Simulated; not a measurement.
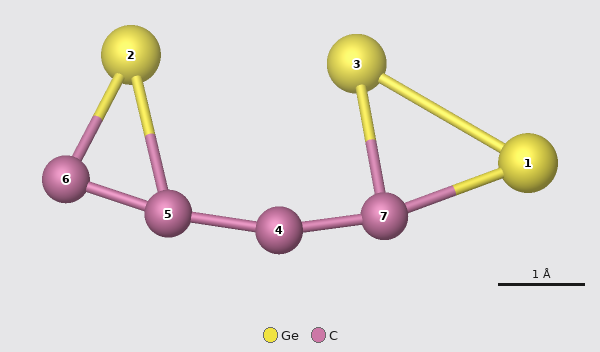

**Figure 1.** The structure as given in the input (ball-and-stick view, seen at a tilt; atoms are numbered from 1 in the order of the input). Sticks mark near contacts. Bond lengths as drawn: C–C 1.26 to 1.32 Å, C–Ge 1.88 to 2.29 Å and Ge–Ge 2.42 Å.

Run report: C4Ge3, geometry relaxation

C4Ge3, computed with RKS PBE0-D4/def2-SVP.

The geometry: GFN2-xTB start. Figures and captions count atoms from 1; the log counts them from 0 in places.

### The input
```yaml
crystal:
  periodic: [false, false, false]
  atoms:
    - {symbol: Ge, position_ang: [1.819090, 1.660650, -1.714620]}
    - {symbol: Ge, position_ang: [-2.135620, -0.035780, 0.575430]}
    - {symbol: Ge, position_ang: [-0.452920, 1.382600, -0.915580]}
    - {symbol: C, position_ang: [0.797690, -0.565920, 0.220380]}
    - {symbol: C, position_ang: [-0.160380, -1.155440, 0.907830]}
    - {symbol: C, position_ang: [-1.252640, -1.538150, 1.469870]}
    - {symbol: C, position_ang: [1.384780, 0.252040, -0.543320]}
basis:
  gaussian: {orbitals: def2-SVP}
hamiltonian: {xc: pbe0, dispersion: d4}
scf: {lower_state_search: "off"}
output: {orbitals: {seedname: orbitals}}
relax: {f_tol: 0.02, max_steps: 100}
```

Launched with:
```bash
dft run in.yaml --threads 4 --pin off --events-out ev --progress --plain --max-ram 4787MiB
```

### Output
```
Functional definition: PBE0
  name "PBE0"
  cite "Adamo & Barone, J. Chem. Phys. 110, 6158 (1999) doi:10.1063/1.478522"
  cite "Perdew, Burke & Ernzerhof, Phys. Rev. Lett. 77, 3865 (1996) doi:10.1103/PhysRevLett.77.3865"
  parent pbe
  parameter a = 0.25
  parameter kappa = 0.804
  parameter beta = 0.06672455060314922
  exchange = (1 - a)*pbe_x(kappa = kappa, mu = beta*pi^2/3) + a*exact_x
  correlation = pbe_c(beta = beta)
these checks for a lower state are left out or cut short: stability, starts, cluster_reference, orbital_swaps, neighbouring_geometries, increment
1668 factors; integrals over basis functions are off by at most 2.8e-4 eV
mean field evaluation 1: about -173622.0295 eV, gradient 8.7e1 eV
mean field evaluation 2: about -173313.3300 eV, gradient 2.7e2 eV
mean field evaluation 4: about -173637.8372 eV, gradient 5.0e1 eV
mean field evaluation 8: about -173646.6809 eV, gradient 8.5e-1 eV
mean field evaluation 16: about -173646.7150 eV, gradient 1.5e-3 eV
mean field -173646.71499824 eV, -6381.3990742145 hartree, gradient 3.5e-6 eV, S^2 0.000000; 0 other end points of the search recorded, 0 dependent functions left out
the calculation of the forces begins
reference -173646.71502164 eV, -6381.3990750745 hartree; 60, 60 occupied and 92, 92 virtual orbitals, 1668 factors
relax step   1: F+E_penalty+E_count = -173647.04347074 eV  Δ(F+E_penalty+E_count) = +0.000e0 eV  max|allowed force component| = 4.609e-1 eV/Å  Δτ_max = 0.0000 Å  (22 SCF iters, accepted)
these checks for a lower state are left out or cut short: stability, starts, cluster_reference, orbital_swaps, neighbouring_geometries, increment
1668 factors; integrals over basis functions are off by at most 2.8e-4 eV
mean field evaluation 32: about -173646.7796 eV, gradient 2.6e-6 eV
mean field -173646.77955802 eV, -6381.4014467426 hartree, gradient 2.6e-6 eV, S^2 0.000000; 0 other end points of the search recorded, 0 dependent functions left out
the calculation of the forces begins
reference -173646.77958147 eV, -6381.4014476044 hartree; 60, 60 occupied and 92, 92 virtual orbitals, 1668 factors
relax step   2: F+E_penalty+E_count = -173647.10789223 eV  Δ(F+E_penalty+E_count) = -6.442e-2 eV  max|allowed force component| = 1.797e-1 eV/Å  Δτ_max = 0.0847 Å  (24 SCF iters, accepted)
these checks for a lower state are left out or cut short: stability, starts, cluster_reference, orbital_swaps, neighbouring_geometries, increment
1668 factors; integrals over basis functions are off by at most 2.8e-4 eV
mean field -173646.79672128 eV, -6381.4020774808 hartree, gradient 1.7e-6 eV, S^2 0.000000; 0 other end points of the search recorded, 0 dependent functions left out
the calculation of the forces begins
reference -173646.79674474 eV, -6381.4020783429 hartree; 60, 60 occupied and 92, 92 virtual orbitals, 1668 factors
relax step   3: F+E_penalty+E_count = -173647.12399529 eV  Δ(F+E_penalty+E_count) = -1.610e-2 eV  max|allowed force component| = 1.783e-1 eV/Å  Δτ_max = 0.0553 Å  (25 SCF iters, accepted)
these checks for a lower state are left out or cut short: stability, starts, cluster_reference, orbital_swaps, neighbouring_geometries, increment
1668 factors; integrals over basis functions are off by at most 3.0e-4 eV
mean field -173646.79591019 eV, -6381.4020476737 hartree, gradient 1.2e-6 eV, S^2 0.000000; 0 other end points of the search recorded, 0 dependent functions left out
the calculation of the forces begins
reference -173646.79593364 eV, -6381.4020485355 hartree; 60, 60 occupied and 92, 92 virtual orbitals, 1668 factors
relax step   4: F+E_penalty+E_count = -173647.12304168 eV  Δ(F+E_penalty+E_count) = +9.536e-4 eV  max|allowed force component| = 2.943e-1 eV/Å  Δτ_max = 0.0464 Å  (25 SCF iters, rejected (line search))
these checks for a lower state are left out or cut short: stability, starts, cluster_reference, orbital_swaps, neighbouring_geometries, increment
1668 factors; integrals over basis functions are off by at most 2.9e-4 eV
mean field -173646.79987963 eV, -6381.4021935480 hartree, gradient 2.2e-6 eV, S^2 0.000000; 0 other end points of the search recorded, 0 dependent functions left out
the calculation of the forces begins
reference -173646.79990307 eV, -6381.4021944095 hartree; 60, 60 occupied and 92, 92 virtual orbitals, 1668 factors
relax step   5: F+E_penalty+E_count = -173647.12710199 eV  Δ(F+E_penalty+E_count) = -3.107e-3 eV  max|allowed force component| = 5.611e-2 eV/Å  Δτ_max = 0.0219 Å  (26 SCF iters, accepted)
these checks for a lower state are left out or cut short: stability, starts, cluster_reference, orbital_swaps, neighbouring_geometries, increment
1668 factors; integrals over basis functions are off by at most 2.9e-4 eV
mean field -173646.79966720 eV, -6381.4021857414 hartree, gradient 1.8e-6 eV, S^2 0.000000; 0 other end points of the search recorded, 0 dependent functions left out
the calculation of the forces begins
reference -173646.79969065 eV, -6381.4021866030 hartree; 60, 60 occupied and 92, 92 virtual orbitals, 1668 factors
relax step   6: F+E_penalty+E_count = -173647.12689951 eV  Δ(F+E_penalty+E_count) = +2.025e-4 eV  max|allowed force component| = 2.826e-2 eV/Å  Δτ_max = 0.0101 Å  (27 SCF iters, rejected (line search))
these checks for a lower state are left out or cut short: stability, starts, cluster_reference, orbital_swaps, neighbouring_geometries, increment
1668 factors; integrals over basis functions are off by at most 2.9e-4 eV
mean field evaluation 64: about -173646.8001 eV, gradient 6.4e-5 eV
mean field -173646.80012591 eV, -6381.4022025985 hartree, gradient 1.7e-6 eV, S^2 0.000000; 0 other end points of the search recorded, 0 dependent functions left out
the calculation of the forces begins
reference -173646.80014935 eV, -6381.4022034600 hartree; 60, 60 occupied and 92, 92 virtual orbitals, 1668 factors
relax step   7: F+E_penalty+E_count = -173647.12731448 eV  Δ(F+E_penalty+E_count) = -2.125e-4 eV  max|allowed force component| = 1.160e-2 eV/Å  Δτ_max = 0.0050 Å  (28 SCF iters, accepted)
```

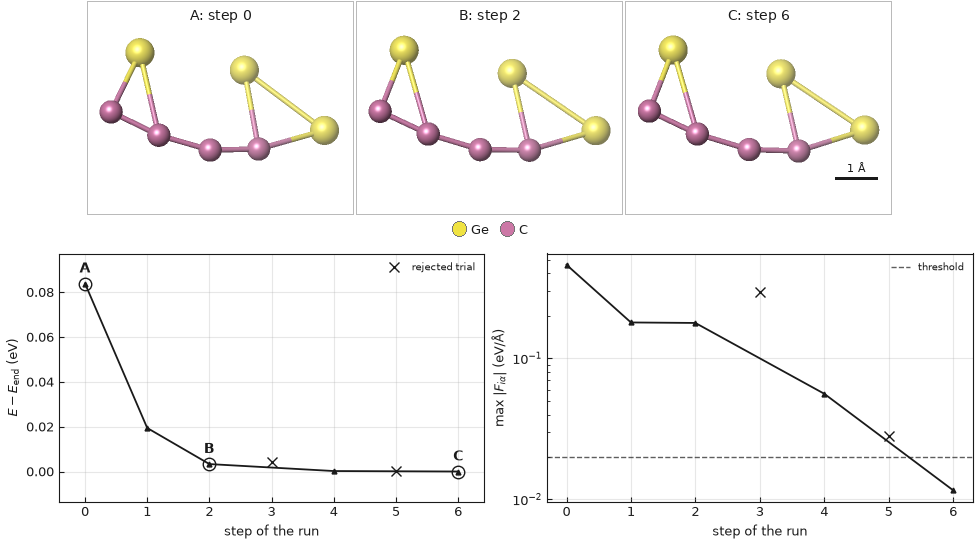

**Figure 2.** Frames of the relaxation (ball-and-stick view, seen at a tilt) above the curves, on which the letters mark them (the first geometry is step 0 here and step 1 in the log).

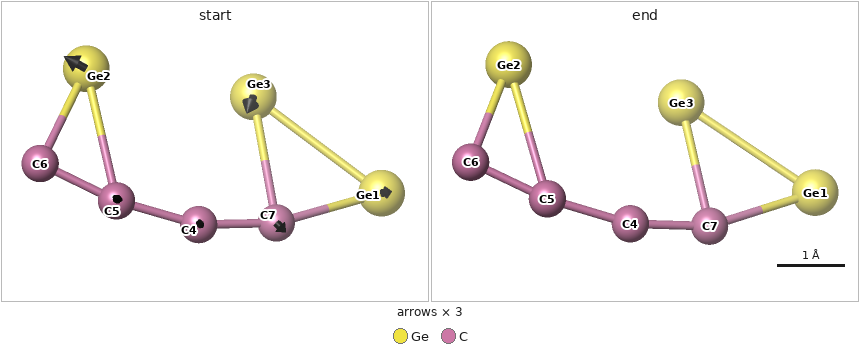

**Figure 3.** Before (left) and after (right) the relaxation, at one scale (ball-and-stick view, seen at a tilt). The black arrows give the displacements, magnified 3 times. After 6 geometry steps the energy has fallen by 0.084 eV. The largest force component goes from 0.46 to 0.012 eV/Å. The line search rejected the trial steps at points 3, 5 (counted from 0) and went back. The largest move after the best rigid fit is that of Ge2, 0.13 Å. By element the largest moves are Ge 0.13 Å, C 0.07 Å. Among the contacts that change: Ge2–C5 2.295 → 2.339 Å, Ge3–C7 2.189 → 2.146 Å, Ge1–C7 1.883 → 1.915 Å, Ge2–C6 1.959 → 1.941 Å. Among the angles that change: Ge3–C7–C4 92.7° → 86.9°, Ge1–C7–C4 165.3° → 160.4°, Ge2–C5–C4 109.4° → 113.3°. (Atoms are counted from 1 in the order of the input.)

```
Total energy: -173647.12733793 eV, -6381.4142274185 hartree
Atom 0 at     1.840964     1.702823    -1.748798 Å, force    -0.001058    -0.002297     0.002282 eV/Å
Atom 1 at    -2.251323    -0.068052     0.629459 Å, force     0.002142    -0.005492     0.003937 eV/Å
Atom 2 at    -0.395346     1.296800    -0.868321 Å, force     0.000341     0.002111    -0.002214 eV/Å
Atom 3 at     0.799368    -0.539753     0.199140 Å, force     0.001312     0.011605    -0.009394 eV/Å
Atom 4 at    -0.180982    -1.124504     0.888435 Å, force     0.003481    -0.003068     0.001528 eV/Å
Atom 5 at    -1.265802    -1.518233     1.461302 Å, force    -0.005348     0.004121    -0.001799 eV/Å
Atom 6 at     1.453120     0.250918    -0.561228 Å, force    -0.000870    -0.006980     0.005661 eV/Å
Dipole moment:    -0.099377     0.446621    -0.308801 e Å
Checks for a lower state left out: stability, starts, cluster_reference, orbital_swaps, neighbouring_geometries, increment
```

### Trajectory as extended XYZ (Å, eV, eV/Å), 7 frames, from step=1 to step=7
```
7
Properties=species:S:1:pos:R:3:forces:R:3 step=1 energy=-173647.04347
Ge    1.8191    1.6606   -1.7146    0.2324   0.3486  -0.3206
Ge   -2.1356   -0.0358    0.5754   -0.4609  -0.0649   0.1665
Ge   -0.4529    1.3826   -0.9156    0.2504  -0.2082   0.0913
C     0.7977   -0.5659    0.2204    0.1782   0.0974  -0.1078
C    -0.1604   -1.1554    0.9078   -0.4569  -0.2915   0.3237
C    -1.2526   -1.5381    1.4699   -0.1655  -0.1445   0.1560
C     1.3848    0.2520   -0.5433    0.4223   0.2631  -0.3090
7
Properties=species:S:1:pos:R:3:forces:R:3 step=2 energy=-173647.10789
Ge    1.8520    1.6791   -1.7364   -0.0057   0.1797  -0.1322
Ge   -2.2089   -0.0587    0.6114   -0.0301  -0.1275   0.1029
Ge   -0.4230    1.3523   -0.9010    0.1542  -0.1540   0.0747
C     0.8001   -0.5509    0.2087   -0.1582   0.0398   0.0148
C    -0.1724   -1.1431    0.9010   -0.1462  -0.0105   0.0397
C    -1.2589   -1.5407    1.4741    0.0412   0.1448  -0.1152
C     1.4111    0.2620   -0.5578    0.1448  -0.0722   0.0153
7
Properties=species:S:1:pos:R:3:forces:R:3 step=3 energy=-173647.12400
Ge    1.8571    1.6964   -1.7495   -0.0978   0.0204   0.0109
Ge   -2.2464   -0.0710    0.6302    0.0255  -0.0485   0.0302
Ge   -0.3990    1.3093   -0.8757    0.0290   0.0126  -0.0179
C     0.8011   -0.5420    0.2015   -0.1783  -0.0062   0.0477
C    -0.1817   -1.1274    0.8907    0.0544   0.0272  -0.0312
C    -1.2645   -1.5272    1.4667    0.0308   0.0852  -0.0726
C     1.4333    0.2618   -0.5638    0.1364  -0.0906   0.0330
7
Properties=species:S:1:pos:R:3:forces:R:3 step=4 energy=-173647.12304 accepted=F
Ge    1.8270    1.7049   -1.7461    0.0096   0.0264  -0.0232
Ge   -2.2596   -0.0619    0.6278   -0.0228   0.0256  -0.0156
Ge   -0.4065    1.2825   -0.8559    0.1596  -0.0111  -0.0304
C     0.8119   -0.5448    0.1999    0.1345   0.1838  -0.1750
C    -0.1799   -1.1167    0.8823   -0.0672  -0.0804   0.0768
C    -1.2682   -1.5065    1.4528    0.0807  -0.0311   0.0052
C     1.4753    0.2425   -0.5608   -0.2943  -0.1131   0.1622
7
Properties=species:S:1:pos:R:3:forces:R:3 step=5 energy=-173647.12710
Ge    1.8406    1.7033   -1.7489   -0.0116  -0.0128   0.0126
Ge   -2.2524   -0.0683    0.6292   -0.0009   0.0007   0.0022
Ge   -0.3960    1.2965   -0.8674    0.0095   0.0001  -0.0049
C     0.8031   -0.5429    0.2003   -0.0077   0.0561  -0.0404
C    -0.1817   -1.1224    0.8872    0.0059  -0.0335   0.0235
C    -1.2658   -1.5171    1.4610   -0.0011   0.0063  -0.0061
C     1.4521    0.2509   -0.5615    0.0059  -0.0170   0.0131
7
Properties=species:S:1:pos:R:3:forces:R:3 step=6 energy=-173647.12690 accepted=F
Ge    1.8407    1.7008   -1.7503   -0.0009   0.0033  -0.0063
Ge   -2.2498   -0.0632    0.6371   -0.0083  -0.0151  -0.0256
Ge   -0.3972    1.2935   -0.8735    0.0109   0.0155   0.0205
C     0.8009   -0.5369    0.2029   -0.0265  -0.0136   0.0091
C    -0.1809   -1.1242    0.8882    0.0096  -0.0081  -0.0133
C    -1.2677   -1.5234    1.4534    0.0061   0.0151   0.0283
C     1.4539    0.2534   -0.5578    0.0091   0.0029  -0.0126
7
Properties=species:S:1:pos:R:3:forces:R:3 step=7 energy=-173647.12731
Ge    1.8410    1.7028   -1.7488   -0.0011  -0.0023   0.0023
Ge   -2.2513   -0.0681    0.6295    0.0021  -0.0055   0.0039
Ge   -0.3953    1.2968   -0.8683    0.0003   0.0021  -0.0022
C     0.7994   -0.5398    0.1991    0.0013   0.0116  -0.0094
C    -0.1810   -1.1245    0.8884    0.0035  -0.0031   0.0015
C    -1.2658   -1.5182    1.4613   -0.0053   0.0041  -0.0018
C     1.4531    0.2509   -0.5612   -0.0009  -0.0070   0.0057
```

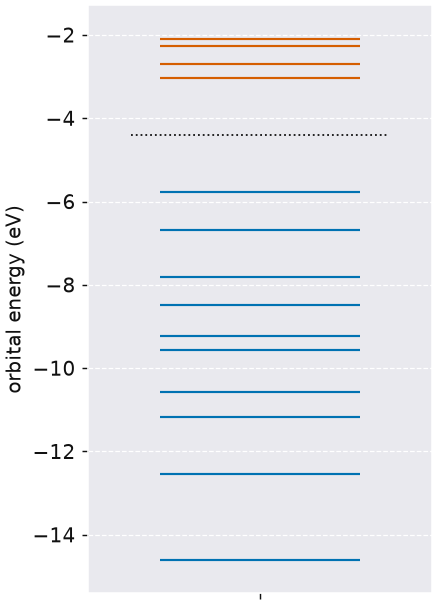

**Figure 4.** Orbital energies near the frontier; the dotted line parts filled from empty levels, and levels within 0.02 eV of each other stand side by side. Highest filled −5.77 eV, lowest empty −3.03 eV, 2.74 eV apart.

### Results in brief

- outcome: converged
- total energy: −173647.1273 eV
- mean-field energy: −173646.8001 eV
- dispersion energy: −0.3272 eV
- HOMO: −5.77 eV
- LUMO: −3.03 eV
- largest force (length of the vector) at the end: 0.015 eV/Å
- dipole moment: 2.65 D
- hardware: 4 threads of Arm Neoverse V2, 23 GiB of memory available, shared host
- wall time: 25 s (CPU time 89 s)
- peak memory: 0.5 GiB
